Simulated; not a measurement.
**LiTaO3 (R3c): given cell or relaxed cell?**

Wanted: the change of the gap of LiTaO3 (R3c) on relaxing cell and ions.

Calculated with an electronic-structure code; LDA, HSE06 and G0W0, plane waves, PAW.

### 1. The structure

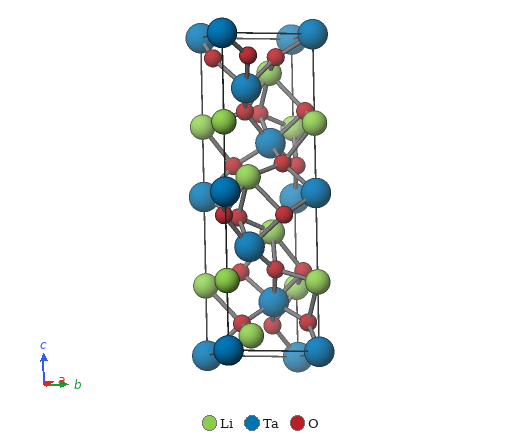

Start, viewed slightly off an axis; lithium green, tantalum blue, oxygen red. This picture shows the conventional cell, with its axes. Bonds to atoms that aren't drawn are left out. Some periodic images of atoms are drawn too.

The cell and positions come from the Crystallography Open Database and are kept as given unless a step says otherwise. Spin-orbit coupling is left out unless a step names it. The default PAW set here is soft_2. Its files were made with PBE.

### 2. LDA bands at the given cell

Levels along a band path, at the cheap level, show where the edges lie and whether the meshes to come will hold them.

This step: DFT, LDA, plane waves, PAW.

Input file input.yaml:

```yaml
crystal:
  lattice:
    - [2.577, 1.4878316437, 4.5943333333]
    - [-2.577, 1.4878316437, 4.5943333333]
    - [0.0, -2.9756632874, 4.5943333333]
  atoms:
    - { symbol: Li, position: [0.2808, 0.2808, 0.2808] }
    - { symbol: Li, position: [0.7808, 0.7808, 0.7808] }
    - { symbol: Ta, position: [0.0009, 0.0009, 0.0009] }
    - { symbol: Ta, position: [0.5009, 0.5009, 0.5009] }
    - { symbol: O, position: [0.11927, 0.3637, 0.72643] }
    - { symbol: O, position: [0.72643, 0.11927, 0.3637] }
    - { symbol: O, position: [0.3637, 0.72643, 0.11927] }
    - { symbol: O, position: [0.22643, 0.8637, 0.61927] }
    - { symbol: O, position: [0.8637, 0.61927, 0.22643] }
    - { symbol: O, position: [0.61927, 0.22643, 0.8637] }
kpoints:
  mp_grid: { grid: [6, 6, 6] }
  band_path:
    path:
      - [[0.0, 0.0, 0.0], [-0.5, -0.5, -0.5], [-0.5, -0.23658182, -0.76341818]]
      - [[-0.23658182, 0.23658182, -0.5], [0.0, 0.0, -0.5], [0.0, 0.0, 0.0], [0.0, 0.36829091, -0.36829091]]
      - [[-0.36829091, 0.0, -0.63170909], [-0.5, 0.0, -0.5], [0.0, 0.0, 0.0]]
    npoints: 10
hamiltonian:
  xc: lda
scf:
  occupations: { method: fermi_dirac, width: 0.02 }
  n_extra_bands: 7
output:
  eigenvalues: true
  write_density: true
  write_potential: true
  elf: true
  volumetric_format: npy
```

Run with:

```console
> dft run input.yaml --threads 3 --pin off --max-ram 92160MiB --backend cuda --events-out ev --progress --plain --runs-dir out --devices 1 --max-vram 13GiB
```

Numbers of over 12 decimals in the logs are rounded to 6 here.

Output:

```text
scf.n_extra_bands = 7 over 34 filled bands (N_el = 68.0): the run solves 41 bands
GPUs: using 1 of 1 available (devices: 1).
Engine: dft, x86_64-unknown-linux-gnu
Pseudopotentials: kind: paw
Pseudopotential: Li, paw, valence charge 3, recommended cutoff 420 eV (normal), Li.paw
Pseudopotential: Ta, paw, valence charge 13, recommended cutoff 420 eV (normal), Ta.paw
Pseudopotential: O, paw, valence charge 6, recommended cutoff 420 eV (normal), O.paw
Functional definition: SPW92
  exchange = slater_x
  correlation = pw_c
device memory: the entry about to start is reckoned to put 2.3 GiB on a device that reports 48.2 GiB free (of which the cap on the GPU budget leaves the run 13.0 GiB)
GPU FFT provider: cuFFT
GPU libraries: cuBLAS 13.8.2, cuFFT 12.4.0, cuSOLVER 12.3.4
Crystal: 10 atoms, lattice volume = 105.692 Å³
Basis set: ecut = 420 eV, 2079 PW (Γ)
Bands: 41, of which v1, the nominal top of the filled ones, is band 34 counted from 1 (33 counted from 0)
Symmetry: 6 space group operations
Space group: R3c (ITA 161), of the structure as read, at distance tolerance 4.7e-5 Å
k-points: 32 of 216 (time reversal used)
Non-local potential: Li, projectors of the file, l = 0: 3, l = 1: 2, l = 2: 1
Non-local potential: Ta, projectors of the file, l = 0: 3, l = 1: 2, l = 2: 2, l = 3: 1
Non-local potential: O, projectors of the file, l = 0: 2, l = 1: 2, l = 2: 1
PAW form: soft (Blöchl's): semilocal exchange-correlation on the pseudo side does not see the compensation charge
PAW frozen core: Ta, regenerated for the run's functional, and the local potential with it (the file was generated under x = pbe(κ = 0.804, μ = 0.219515), c = pbe(β = 0.066725))
PAW frozen core: O, regenerated for the run's functional, and the local potential with it (the file was generated under x = pbe(κ = 0.804, μ = 0.219515), c = pbe(β = 0.066725))
PAW one-centre angular grid: Li, 110 points (default); XC on 64 Gauss nodes
PAW one-centre angular grid: Ta, 590 points (default); XC on 64 Gauss nodes
PAW one-centre angular grid: O, 110 points (default); XC on 64 Gauss nodes
Initial density: superposition of atomic densities (neutral atoms: chi_scale 0, normalization atom), corrected by the library's trained network
Initial wavefunctions: pseudopotential atomic-orbital guess
GPU buffer pool allocated for 64000 grid points (all kernels)
GPU transforms: local potential and band sums: pruned to the plane-wave sphere, on 40×40×40
Functional: x = slater, c = lda
SCF iter   1: F=—  HF=-23112.874933 eV  |F-HF|=—  |Δ(HF+E_count)|=         —  Δρ=2.06e-2  dr2=4.30e-1  ethr=1.77e-3  ⟨swp⟩=7.1  Hψ=5853  notcnv=0
preconditioner: auto → Resta (q_TF=auto, 2.535 Å⁻¹)  ε∞=6.1  [insulator: Δε(μ)=3.482 eV  Ē_g=11.037 eV  σ=0.020 eV  W_gap=1.00  n_scr=26 (ndim 8)  ℏωp=25.0 eV  f_vac=0.018  D(μ)=0.00/eV (n_scr^D=0)  ε∞_Penn≈6.1]
SCF iter   2: F=—  HF=-23112.772767 eV  |F-HF|=—  |Δ(HF+E_count)|=   1.02e-1  Δρ=6.21e-3  dr2=1.78e-2  ethr=6.33e-4  ⟨swp⟩=2.5  Hψ=2355  notcnv=0  defer=32
SCF iter   3: F=—  HF=-23112.767240 eV  |F-HF|=—  |Δ(HF+E_count)|=   5.53e-3  Δρ=2.36e-3  dr2=3.07e-3  ethr=2.62e-5  ⟨swp⟩=2.0  Hψ=2193  notcnv=0  defer=32
SCF iter   4: F=—  HF=-23112.766177 eV  |F-HF|=—  |Δ(HF+E_count)|=   1.06e-3  Δρ=4.83e-4  dr2=2.12e-4  ethr=4.51e-6  ⟨swp⟩=2.1  Hψ=1405  notcnv=0  defer=32
SCF iter   5: F=—  HF=-23112.765877 eV  |F-HF|=—  |Δ(HF+E_count)|=   3.00e-4  Δρ=7.57e-5  dr2=7.42e-6  ethr=3.12e-7  ⟨swp⟩=2.0  Hψ=1759  notcnv=0  defer=32
SCF iter   6: F=—  HF=-23112.766031 eV  |F-HF|=—  |Δ(HF+E_count)|=   1.54e-4  Δρ=1.73e-5  dr2=4.57e-7  ethr=1.09e-8  ⟨swp⟩=2.4  Hψ=2047  notcnv=0  defer=32
SCF iter   7: F=-23112.766031 eV  HF=-23112.766031 eV  |F-HF|=3.03e-9  |Δ(HF+E_count)|=   1.01e-9  Δρ=4.16e-6  dr2=1.83e-8  ethr=1.47e-10  ⟨swp⟩=8.2  Hψ=3757  notcnv=0
SCF 1 converged in 7 iterations: F = -23112.766031 eV  dr2 = 1.83e-8
[...]
device memory: the entry about to start is reckoned to put 2.4 GiB on a device that reports 46.7 GiB free (of which the cap on the GPU budget leaves the run 13.0 GiB)
NSCF: frozen V_eff on 73 k-points
SCF converged after 7 iterations
Free energy (F): -23112.766031 eV
Harris-Foulkes:  -23112.766031 eV  (|F-HF|=3.03e-9)
Internal energy: -23112.766031 eV  (E = F + TS)
E sigma→0 (E₀):  -23112.766031 eV
Fermi energy:    9.211547 eV
--- Per-component energies (eV) ---
  E_band       = -607.173829
  E_kinetic    = 1816.851738
  E_local      = -4002.343802  (includes V_loc(G=0)·N_el)
  E_nonlocal   = 273.767224
  E_hartree    = 1389.490501
  E_xc         = -888.485712
  E_vxc        = -993.340719  (∫ρ·V_xc dr)
  E_paw        = -17218.735818  (= ΣΔE_a)
  E_vpaw       = -481.106751  (= ΣTr[D̂ρ^β])
  E_aug_tail   = 0.015459  (compensation charges beyond the density's cutoff)
  E_ewald      = -4484.424955
  E_core_change = 1.099334  (= ΣΔE_core)
  E_smearing   = -0.000000  (= −TS)
  E_closure    = -0.000000  (closes the sum)
  Σ components = -23112.766031   (vs F -23112.766031, Δ=0.00e0)
--- Band table (eV; the first three rows and the last of 32) ---
  k-point 0: bands = [... 30 lower, 6.8224, 6.9412, 7.2943, 7.2943, 11.0900, 11.0900, 11.4428, 13.1786, ... 3 higher]
  k-point 1: bands = [... 30 lower, 6.9317, 6.9933, 7.1624, 7.2319, 11.2240, 11.2476, 11.5927, 13.1882, ... 3 higher]
  k-point 2: bands = [... 30 lower, 6.8825, 6.9760, 7.1032, 7.2094, 11.5233, 11.6498, 12.1027, 12.8286, ... 3 higher]
  k-point 31: bands = [... 30 lower, 7.0102, 7.0102, 7.0102, 7.0102, 12.4671, 12.4671, 12.7705, 12.7705, ... 3 higher]
```

Wall time 13 s (1 × NVIDIA H100 80GB HBM3 (shared by 6 runs) with 3 threads of AMD EPYC 7R13 (Zen 3), shared host); peak memory 0.94 GiB; 11 s of CPU time.

This step gave:

- filled bands: 34
- gap: 3.775 eV
- valence top at: k = (-0.150, -0.150, -0.150)
- conduction bottom at: Γ
- least direct gap: 3.796 eV

The gap is indirect, with the least direct gap 0.02 eV higher.

### 3. The relaxed cell

Cell and ions were relaxed with LDA; that run is not shown. It left this cell:

It takes space group R3c (No. 161, trigonal). The conventional cell has a = 5.074 Å, b = 5.074 Å, c = 13.659 Å, α = 90.00°, β = 90.00°, γ = 120.00°. Li has 6 O at 1.99 to 2.25 Å nearest. Nearest to Ta lie 6 O at 1.91 to 2.04 Å. O has 2 Ta at 1.91 to 2.04 Å and 2 Li at 1.99 to 2.25 Å nearest. Farther neighbours and most contacts between anions are not listed.

### 4. LDA at the relaxed cell

The cell differs from the one that the last finished run ended in (a 5.474 → 5.414 Å, b 5.474 → 5.414 Å, c 5.474 → 5.414 Å, α 56.2 → 55.9°, β 56.2 → 55.9°, γ 56.2 → 55.9°).

input.yaml, the sections that differ from step 2:

```yaml
crystal:
  lattice:
    - [2.5367513132, 1.4645940536, 4.5528617861]
    - [-2.5367513132, 1.4645940536, 4.5528617861]
    - [0.0, -2.9291881071, 4.5528617861]
  atoms:
    - { symbol: Li, position: [0.2836665535, 0.2836665535, 0.2836665535] }
    - { symbol: Li, position: [0.7836665535, 0.7836665535, 0.7836665535] }
    - { symbol: Ta, position: [-0.0006101714, -0.0006101714, -0.0006101714] }
    - { symbol: Ta, position: [0.4993898286, 0.4993898286, 0.4993898286] }
    - { symbol: O, position: [0.113192921, 0.3705479439, 0.724302753] }
    - { symbol: O, position: [0.724302753, 0.113192921, 0.3705479439] }
    - { symbol: O, position: [0.3705479439, 0.724302753, 0.113192921] }
    - { symbol: O, position: [0.224302753, 0.8705479439, 0.613192921] }
    - { symbol: O, position: [0.8705479439, 0.613192921, 0.224302753] }
    - { symbol: O, position: [0.613192921, 0.224302753, 0.8705479439] }
# kpoints, hamiltonian, scf, output: as in step 2
```

Output:

```text
[...]
GPUs: using 1 of 1 available (devices: 1).
[...]
GPU FFT provider: cuFFT
GPU libraries: cuBLAS 13.8.2, cuFFT 12.4.0, cuSOLVER 12.3.4
Crystal: 10 atoms, lattice volume = 101.492 Å³
Basis set: ecut = 420 eV, 1965 PW (Γ)
Bands: 41, of which v1, the nominal top of the filled ones, is band 34 counted from 1 (33 counted from 0)
[... 1 set-up line as in the run before ...]
[...]
--- Band table (eV; the first three rows and the last of 32) ---
  k-point 0: bands = [... 30 lower, 7.3478, 7.5350, 7.8145, 7.8145, 11.6701, 11.6701, 12.0018, 13.7770, ... 3 higher]
  k-point 1: bands = [... 30 lower, 7.4833, 7.5370, 7.6545, 7.7476, 11.8089, 11.8385, 12.1847, 13.8001, ... 3 higher]
  k-point 2: bands = [... 30 lower, 7.3782, 7.4860, 7.6274, 7.7280, 12.1388, 12.2465, 12.7272, 13.4882, ... 3 higher]
  k-point 31: bands = [... 30 lower, 7.5445, 7.5445, 7.5445, 7.5445, 13.1225, 13.1225, 13.4260, 13.4260, ... 3 higher]
[key lines of the parts left out:]
SCF converged after 7 iterations
Free energy (F): -23112.843357 eV
Fermi energy:    9.763332 eV
```

Run time: 12 s. Hardware: 1 × NVIDIA H100 80GB HBM3 (shared by 6 runs) with 3 threads; peak memory 0.95 GiB.

This step gave:

- gap: 3.830 eV
- valence top at: k = (0.167, 0.167, 0.167)
- conduction bottom at: Γ
- least direct gap: 3.856 eV

The gap is indirect, with the least direct gap 0.03 eV higher.

### 5. HSE06 at the relaxed cell

HSE06 mixes in a quarter of exact exchange at short range. Exchange couples all pairs of k points, which makes a full band path dear, so levels are read on the mesh and at chosen points.

This step: DFT, HSE06, plane waves, PAW.

input.yaml, the sections that differ from step 4:

```yaml
kpoints:
  mp_grid: { grid: [4, 4, 4] }
  band_path:
    path:
      - [0.0, 0.0, 0.0]
      - [-0.5, -0.5, -0.5]
      - [-0.5, -0.23658182, -0.76341818]
      - [-0.23658182, 0.23658182, -0.5]
      - [0.0, 0.0, -0.5]
      - [0.0, 0.36829091, -0.36829091]
      - [-0.36829091, 0.0, -0.63170909]
      - [-0.5, 0.0, -0.5]
      - [-0.15, -0.15, -0.15]
      - [0.1666666667, 0.1666666667, 0.1666666667]
    npoints: 1
hamiltonian:
  xc: hse06
scf:
  occupations: { method: fixed }
  n_extra_bands: 7
# crystal, output: as in step 4
```

Output:

```text
[...]
GPUs: using 1 of 1 available (devices: 1).
[...]
davidson cushion auto → on  (no smearing: the cushion is to keep the highest requested band from converging to the state above it; pin scf.eigensolver.cushion to override)
[...]
GPU FFT provider: cuFFT
GPU libraries: cuBLAS 13.8.2, cuFFT 12.4.0, cuSOLVER 12.3.4
Crystal: 10 atoms, lattice volume = 101.492 Å³
Basis set: ecut = 420 eV, 1965 PW (Γ)
[...]
Fermi energy:    7.070643 eV
[...]
--- Band table (eV; the first three rows and the last of 13) ---
  k-point 0: bands = [... 30 lower, 6.5608, 6.8047, 7.0706, 7.0706, 12.5830, 12.5830, 12.9123, 14.7986, ... 3 higher]
  k-point 1: bands = [... 30 lower, 6.6440, 6.7121, 6.8734, 7.0044, 12.8834, 12.9231, 13.3717, 14.7623, ... 3 higher]
  k-point 2: bands = [... 30 lower, 6.7167, 6.7167, 6.8312, 6.8312, 13.4506, 13.4506, 14.2080, 14.2080, ... 3 higher]
  k-point 12: bands = [... 30 lower, 6.7793, 6.7793, 6.7793, 6.7793, 14.1287, 14.1287, 14.4453, 14.4453, ... 3 higher]
[key lines of the parts left out:]
Free energy (F): -23690.969128 eV
```

The job ended after 31 s (1 × NVIDIA H100 80GB HBM3 (shared by 6 runs) with 3 threads; peak memory 1.4 GiB).

This step gave:

```yaml
gap: 5.488 eV
valence_top_at: v'
conduction_bottom_at: Γ
least_direct_gap: 5.512 eV
```

The gap stands +1.66 eV against LDA.

### 6. G0W0 at the relaxed cell

G0W0 replaces the xc potential by the self-energy, built once from these orbitals. Only a window of levels is corrected, while the sums run over the empty bands that the input names.

This step: G0W0 on LDA, plane waves, PAW.

input.yaml, as its differences from that of step 5:

```diff
@@ -18,25 +18,11 @@
   mp_grid: { grid: [4, 4, 4] }
-  band_path:
-    path:
-      - [0.0, 0.0, 0.0]
-      - [-0.5, -0.5, -0.5]
-      - [-0.5, -0.23658182, -0.76341818]
-      - [-0.23658182, 0.23658182, -0.5]
-      - [0.0, 0.0, -0.5]
-      - [0.0, 0.36829091, -0.36829091]
-      - [-0.36829091, 0.0, -0.63170909]
-      - [-0.5, 0.0, -0.5]
-      - [-0.15, -0.15, -0.15]
-      - [0.1666666667, 0.1666666667, 0.1666666667]
-    npoints: 1
 hamiltonian:
-  xc: hse06
+  xc: lda
 scf:
   occupations: { method: fixed }
-  n_extra_bands: 7
-output:
-  eigenvalues: true
-  write_density: true
-  write_potential: true
-  elf: true
-  volumetric_format: npy
+gw:
+  n_empty_bands: 258
+  ecut_chi: 108
+  qp_bands: [v3, c3]
+  qp_kpoints: band_edges
+  screening: { model: contour_deformation }
```

Output:

```text
GPUs: using 1 of 1 available (devices: 1).
[...]
GPU FFT provider: cuFFT
GPU libraries: cuBLAS 13.8.2, cuFFT 12.4.0, cuSOLVER 12.3.4
Crystal: 10 atoms, lattice volume = 101.492 Å³
Basis set: ecut = 420 eV, 1965 PW (Γ)
Bands: 44, of which v1, the nominal top of the filled ones, is band 34 counted from 1 (33 counted from 0)
[... 1 set-up line as in the run before ...]
[...]
k-points: 13 of 64 (time reversal used)
[...]
1    33      7.6287   -25.7301     4.6494   -20.6884  0.7457     7.2342     7.2365  root
[...]
12    34      7.5447   -25.7516     4.6654   -20.6858  0.7460     7.1420     7.1444  root
    12    35     13.1224   -13.9528    -4.9554   -20.2419  0.7823    14.4838    14.4561  root
    12    36     13.1224   -13.9528    -4.9554   -20.2419  0.7823    14.4838    14.4561  root
    12    37     13.4259   -15.1362    -4.9917   -21.5397  0.7715    14.8728    14.8377  root
[key lines of the parts left out:]
SCF converged after 7 iterations
Free energy (F): -23112.842763 eV
Fermi energy:    7.816142 eV
```

It took 25 s on 1 × NVIDIA H100 80GB HBM3 (shared by 6 runs) with 3 threads; peak memory 1.4 GiB.

This step gave:

| Quantity | Value |
| --- | --- |
| bands summed | 292 |
| RPA ε∞ on this mesh (eigenvalues) | 4.979, 4.979, 5.172 |
| plane waves in the screening matrix | 277 |
| G0W0 gap on the mesh | 5.521 eV |
| k of the valence top | 0.25, 0.25, 0.25 |
| k of the conduction bottom | 0, 0, 0 |
| starting gap on the mesh | 3.854 eV |
| least direct G0W0 gap on the computed points | 5.523 eV |

The gap on the mesh goes from 3.85 eV to 5.52 eV, a correction of +1.67 eV. Between the two edge states, bare exchange in place of the xc potential would open the gap by 10.99 eV, and correlation takes back 9.32 eV. The start differs from the 3.83 eV found before because this mesh misses an edge.

### 7. G0W0 at the given cell

Input file input.yaml:

```yaml
crystal:
  lattice:
    - [2.577, 1.4878316437, 4.5943333333]
    - [-2.577, 1.4878316437, 4.5943333333]
    - [0.0, -2.9756632874, 4.5943333333]
  atoms:
    - { symbol: Li, position: [0.2808, 0.2808, 0.2808] }
    - { symbol: Li, position: [0.7808, 0.7808, 0.7808] }
    - { symbol: Ta, position: [0.0009, 0.0009, 0.0009] }
    - { symbol: Ta, position: [0.5009, 0.5009, 0.5009] }
    - { symbol: O, position: [0.11927, 0.3637, 0.72643] }
    - { symbol: O, position: [0.72643, 0.11927, 0.3637] }
    - { symbol: O, position: [0.3637, 0.72643, 0.11927] }
    - { symbol: O, position: [0.22643, 0.8637, 0.61927] }
    - { symbol: O, position: [0.8637, 0.61927, 0.22643] }
    - { symbol: O, position: [0.61927, 0.22643, 0.8637] }
kpoints:
  mp_grid: { grid: [4, 4, 4] }
hamiltonian:
  xc: lda
scf:
  occupations: { method: fixed }
gw:
  n_empty_bands: 269
  ecut_chi: 108
  qp_bands: [v3, c3]
  qp_kpoints: band_edges
  screening: { model: contour_deformation }
```

Output:

```text
GPUs: using 1 of 1 available (devices: 1).
[...]
GPU FFT provider: cuFFT
GPU libraries: cuBLAS 13.8.2, cuFFT 12.4.0, cuSOLVER 12.3.4
Crystal: 10 atoms, lattice volume = 105.692 Å³
Basis set: ecut = 420 eV, 2079 PW (Γ)
Bands: 44, of which v1, the nominal top of the filled ones, is band 34 counted from 1 (33 counted from 0)
[... 1 set-up line as in the run before ...]
[...]
k-points: 13 of 64 (time reversal used)
[...]
1    33      7.1213   -25.5795     4.6350   -20.5486  0.7427     6.7230     6.7254  root
[...]
12    34      7.0103   -25.6352     4.6471   -20.5837  0.7427     6.6034     6.6060  root
    12    35     12.4670   -13.8299    -4.9498   -20.1026  0.7804    13.8176    13.7899  root
    12    36     12.4670   -13.8299    -4.9498   -20.1026  0.7804    13.8176    13.7899  root
    12    37     12.7704   -15.0356    -4.9732   -21.4110  0.7696    14.2076    14.1725  root
[key lines of the parts left out:]
SCF converged after 7 iterations
Free energy (F): -23112.765762 eV
Fermi energy:    7.294415 eV
```

Run time: 23 s. Hardware: 1 × NVIDIA H100 80GB HBM3 (shared by 6 runs) with 3 threads; peak memory 1.4 GiB; 33 s of CPU time.

Numbers from this step:

```yaml
bands_summed: 303
rpa_eps_infinity_on_this_mesh_eigenvalues: 4.933, 4.933, 5.033
plane_waves_in_the_screening_matrix: 277
g0w0_gap_on_the_mesh: 5.462 eV
k_of_the_valence_top: 0, 0, 0
k_of_the_conduction_bottom: 0, 0, 0
starting_gap_on_the_mesh: 3.795 eV
least_direct_g0w0_gap_on_the_computed_points: 5.462 eV
```

The gap on the mesh goes from 3.80 eV to 5.46 eV, a correction of +1.67 eV. Between the two edge states, bare exchange in place of the xc potential would open the gap by 10.93 eV, and correlation takes back 9.27 eV. The start differs from the 3.77 eV found before because this mesh misses an edge.

### 8. Together

G0W0 rows are gaps on the mesh, lowered by the amount that the mesh misses the start's edges, a rough step that assumes the same correction there.

```csv
level,given cell (eV),relaxed cell (eV),change (eV)
LDA,3.77,3.83,+0.06
HSE06,-,5.49,-
G0W0@LDA,5.44,5.50,+0.06
```

### 9. What came out

```
volume change          : −4.0 %
LDA, given cell        : 3.77 eV
LDA, relaxed cell      : 3.83 eV
HSE06, relaxed cell    : 5.49 eV
G0W0@LDA, relaxed cell : 5.50 eV
G0W0@LDA, given cell   : 5.44 eV
known limits           : not at the basis limit; no spin-orbit coupling
```

Relaxation changes the volume by −4.0 % and the gap by +0.06 eV (LDA) and +0.06 eV (G0W0@LDA). Bands and cutoff are finite, so the gap is not at the basis limit. The miss can reach some tenths of an eV and take either sign; the mesh is an error of its own. The many-body steps are scalar-relativistic: spin-orbit coupling is not in them.

[Paths, hosts, dates, memory and timing lines, banners, echoed tables and standing remarks are left out of the program output.]

[Logs are printed without paths, hosts, clocks, repeated set-up lines and the standing remarks that a program may print on its own settings, such as how far it seeks lower states.]

[Runs of the session that timed out or met a known fault of the program may be left out.]

[Cells called generated may have been cut or substituted from an entry of the Crystallography Open Database or the Materials Project.]

[Hosts, paths, dates, database ids (printed as entryN), source tags and the programs' standing remarks are cut or masked in the printed files.]
